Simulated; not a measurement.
# Ba on the Sn site in BaSnF₆: how the atoms around it move

Ba on the Sn site in BaSnF₆, a crystal with space group R3̄: neutral, in a supercell of 64 atoms whose total spin moment was set to 2 μB. The atoms were relaxed with PBEsol.

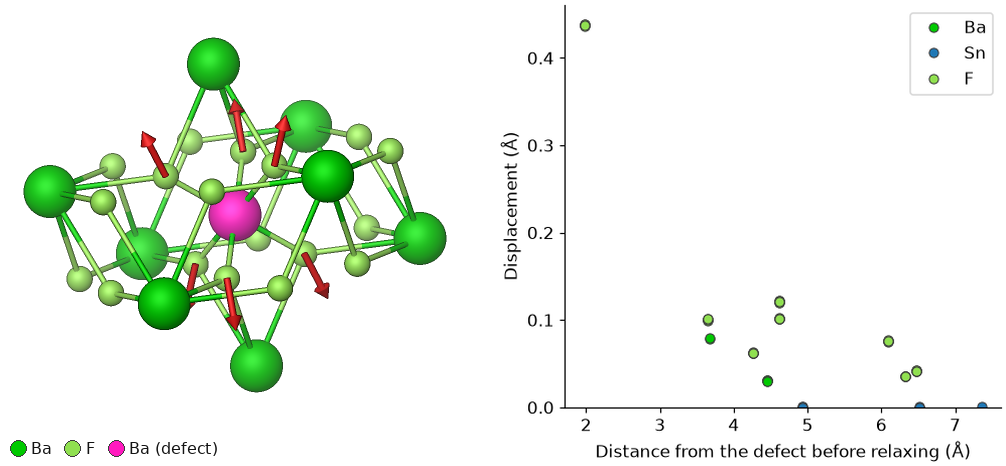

Left: the surroundings of the defect before relaxing, with arrows 3 times as long as the displacements. Right: how far each other atom moves.

The nearest neighbours of the Ba atom are six F. Their distance from it grows from 1.98 to 2.37 Å on average. The largest displacement of another atom is 0.44 Å; beyond 4.9 Å, half the shortest distance between a defect and its periodic image, no atom moves by more than 0.08 Å.

Run time: 4.8 min on 4 threads of Arm Neoverse V2, shared host (relaxation of atoms, PBEsol, spin-polarised, Ba9Sn7F48, 64 atoms, k-mesh 1×1×1, cutoff 420 eV).
